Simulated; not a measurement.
# Magnetic order in a calculation of CoSb₂O₆

CoSb₂O₆, tetragonal, space group P4₂/mnm (No. 136). Collinear spins, PBEsol+U. Red arrows stand for moments up, blue ones for moments down; the arrows' direction in space is only a way to draw them. Other atoms are drawn small. Thin lines mark a cell that repeats in the calculation.

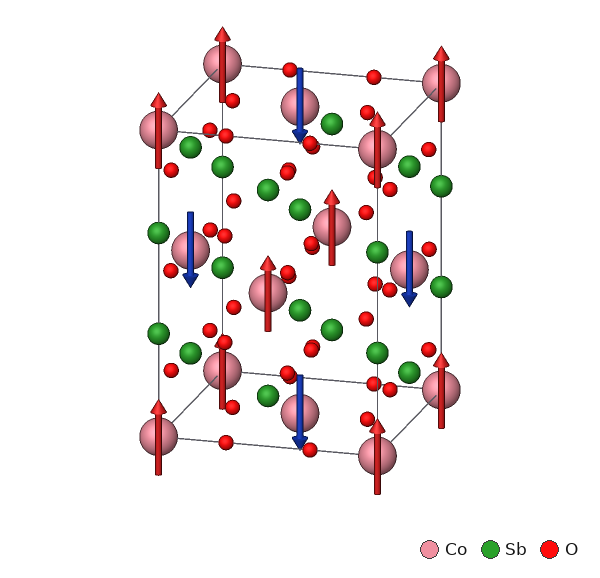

The Co atoms carry 2.55 μB each, as the program attributes them to the atoms. Counted once each, as many moments point up as down, so the order is antiferromagnetic; the picture shows some atoms more than once. Seen from any one Co atom, all four Co at 4.65 Å are antiparallel; of the 8 Co at 5.69 Å, 4 are parallel and 4 antiparallel; all four Co at 6.58 Å are parallel. One run doesn't tell whether another order has a lower energy.

Measured cost: 4.3 s on 1 × NVIDIA GB200 (shared by up to 2 runs) with 32 threads of Arm Neoverse V2, shared host (SCF, PBEsol+U, spin-polarised, CoSb2O6, 36 atoms, k-mesh 3×6×4, cutoff 420 eV).
